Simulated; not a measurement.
# Al2O3: what the fields show

The calculation's input:

```
crystal:
  lattice:
    - [5.7896386682, -3.5437539861, 0.0]
    - [5.3748960938, 2.8156321538, 0.0]
    - [0.0, 0.0, 4.9408654884]
  atoms:
    - { symbol: Al, position: [0.9926472161, 0.6717424886, 0.9311962135] }
    - { symbol: Al, position: [0.3282575114, 0.0073527839, 0.9311962135] }
    - { symbol: Al, position: [0.6717424886, 0.9926472161, 0.4311962135] }
    - { symbol: Al, position: [0.0073527839, 0.3282575114, 0.4311962135] }
    - { symbol: O, position: [0.7811670664, 0.2188329336, 0.4913481659] }
    - { symbol: O, position: [0.8984411295, 0.6588190404, 0.5869997035] }
    - { symbol: O, position: [0.3411809596, 0.1015588705, 0.5869997035] }
    - { symbol: O, position: [0.6588190404, 0.8984411295, 0.0869997035] }
    - { symbol: O, position: [0.1015588705, 0.3411809596, 0.0869997035] }
    - { symbol: O, position: [0.2188329336, 0.7811670664, 0.9913481659] }
basis:
  ecutwfc: 520.0
kpoints:
  mp_grid: { grid: [6, 6, 6] }
hamiltonian:
  xc: pbesol
  pseudopotentials: { kind: paw, paw: { folder: soft_1 } }
scf:
  occupations: { method: gaussian, width: 0.05 }
output:
  forces: true
  stress: true
  eigenvalues: true
  write_density: true
  write_potential: true
  elf: true
  volumetric_format: npy
```

Launched as:

```sh
dft run input.yaml --threads 4 --pin off --max-ram 8192MiB --backend cpu --events-out ev --progress --plain --runs-dir out
```

Below, planes, directions and counts refer to the conventional cell (a = 6.07 Å, b = 4.94 Å, c = 6.37 Å, α = 90.00°, β = 113.92°, γ = 90.00°).

Space group P2₁; a structure from a database of computed crystals, not necessarily the ambient phase; changed on purpose from its base cell (engineering shear strain xy -0.1500, equal normal strain along x and y +0.1500); not relaxed (largest force 1.8 eV/Å); computed pressure about −23 GPa in this cell; PAW files of the earlier set (soft_1).

The calculation used DFT PBEsol, scalar-relativistic, plane waves, PAW.

The density is the valence pseudo-density of a PAW calculation; it isn't the true density close to the nuclei.

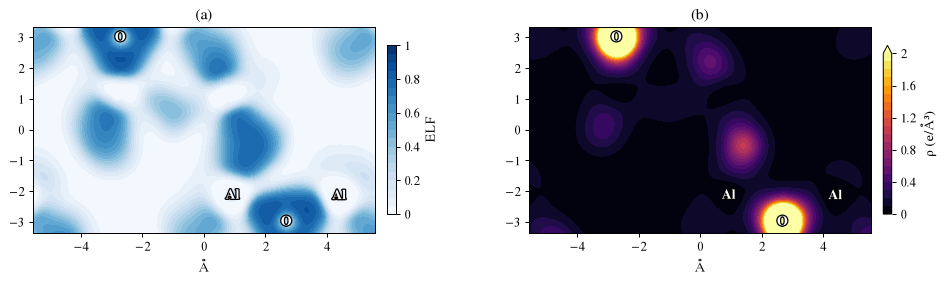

Figure 1. (a) electron localisation function; (b) valence charge density (pseudo) on the (111) plane of the conventional cell.

Question: Interpret the plot.

Answer: The plane passes through Al and O nuclei. Atoms just off the plane (Al, 0.4 Å away and O, 0.7 Å away) can leave unmarked features too. Al–O (1.91 Å): ρ is about 0.59 e/Å³ halfway; the ELF peaks at about 0.85 in the valence shell of O, 0.7 Å from its nucleus, and is about 0.80 at the midpoint. Al–O (1.97 Å): the density is about 0.52 e/Å³ at the midpoint; the ELF peaks at about 0.85 in the valence shell of O, 0.7 Å from its nucleus, and is about 0.80 at the midpoint. Between the atoms the lowest density in this plane is 0.002 e/Å³.

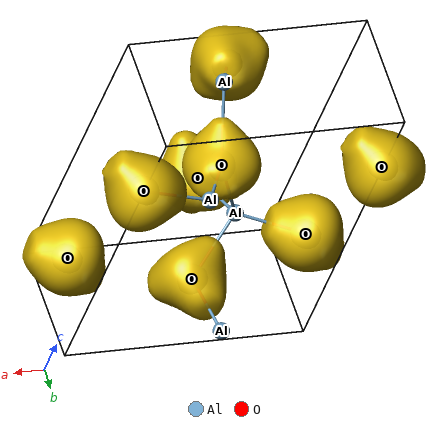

Figure 2. Isosurface of the ELF at 0.7 (yellow), seen at an oblique angle. Core shells and regions of very low density are left out. Sticks mark near contacts.

Question: Identify the bonds, lone pairs and shells in this picture.

Answer: The surface consists of six regions on O in which the atom's valence shell and bonds are merged, counted in one cell of 10 atoms. Regions shared between cells count once.


Al–O (1.81 Å): the ELF peaks at about 0.85 in the valence shell of O, 0.7 Å from its nucleus, and is about 0.80 at the midpoint. Al–O (1.89 Å): the ELF peaks at about 0.80 in the valence shell of O, 0.7 Å from its nucleus, and is about 0.80 at the midpoint.

Question: Does the calculation give a band gap?

Answer: It is gapped, with a Kohn–Sham gap of 1.7 eV on the k-point mesh (the band edges may lie off the mesh, which would make the gap smaller).

Time and hardware: the PBEsol single point behind this (10 atoms in its input) took 5.7 s of wall time on 4 threads of AMD EPYC 9R45 (Zen 5), with a peak memory of 0.89 GiB. The host was shared with other jobs. The program was a development build.
